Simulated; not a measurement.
**BSiHO: single-point calculation**

The run: single-point calculation of BSiHO, SMILES B#[Si]O. Method and program: RKS PBE-D4/def2-TZVPP.

The geometry is a minimum found at another level. The geometry comes from this level: PBE0-D4/def2-TZVP.

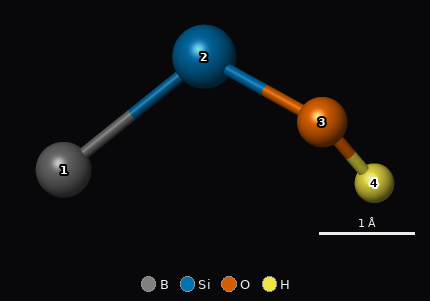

*The input geometry (ball-and-stick view, seen at a tilt; atoms are numbered from 1 in the order of the input).*

## Summary

```csv
quantity,value
outcome,converged
total energy,−10606.4705 eV
mean-field energy,−10606.3920 eV
dispersion energy,−0.0785 eV
SCF solution under orbital rotations,stable
hardware,"2 threads of Arm Neoverse V2, 23 GiB of memory available, shared host"
wall time,2 s (CPU time 3.3 s)
peak memory,0.11 GiB
```

## The input
```yaml
crystal:
  periodic: [false, false, false]
  atoms:
    - {symbol: B, position_ang: [-0.057929, 0.173271, 1.997868]}
    - {symbol: Si, position_ang: [-0.783793, -0.376783, 0.278299]}
    - {symbol: O, position_ang: [-0.024840, 0.252250, -1.039774]}
    - {symbol: H, position_ang: [0.866561, -0.048738, -1.236393]}
basis:
  gaussian: {orbitals: def2-TZVPP}
hamiltonian: {xc: pbe, dispersion: d4}
```

Command:
```bash
dft run in.yaml --threads 2 --pin off --events-out ev --progress --plain --max-ram 4352MiB
```

## Log
```
Functional definition: PBE
  name "PBE"
  cite "Perdew, Burke & Ernzerhof, Phys. Rev. Lett. 77, 3865 (1996) doi:10.1103/PhysRevLett.77.3865"
  parent pbe
  parameter kappa = 0.804
  parameter beta = 0.06672455060314922
  exchange = pbe_x(kappa = kappa, mu = beta*pi^2/3)
  correlation = pbe_c(beta = beta)
667 factors; their error is unknown
mean field evaluation 1: about -10599.5550 eV, gradient 6.2e1 eV
mean field evaluation 2: about -10521.0668 eV, gradient 1.8e2 eV
mean field evaluation 4: about -10591.1393 eV, gradient 5.6e1 eV
mean field evaluation 8: about -10606.4123 eV, gradient 4.9e-3 eV
mean field evaluation 16: about -10606.3688 eV, gradient 1.8e0 eV
mean field -10606.39193626 eV, -389.7777143870 hartree, gradient 4.5e-5 eV, S^2 0.000000; 4 other end points of the search recorded, 0 dependent functions left out
reference -10606.39196877 eV, -389.7777155815 hartree; 14, 14 occupied and 104, 104 virtual orbitals, 667 factors
Total energy: -10606.47045003 eV, -389.7805997147 hartree
```
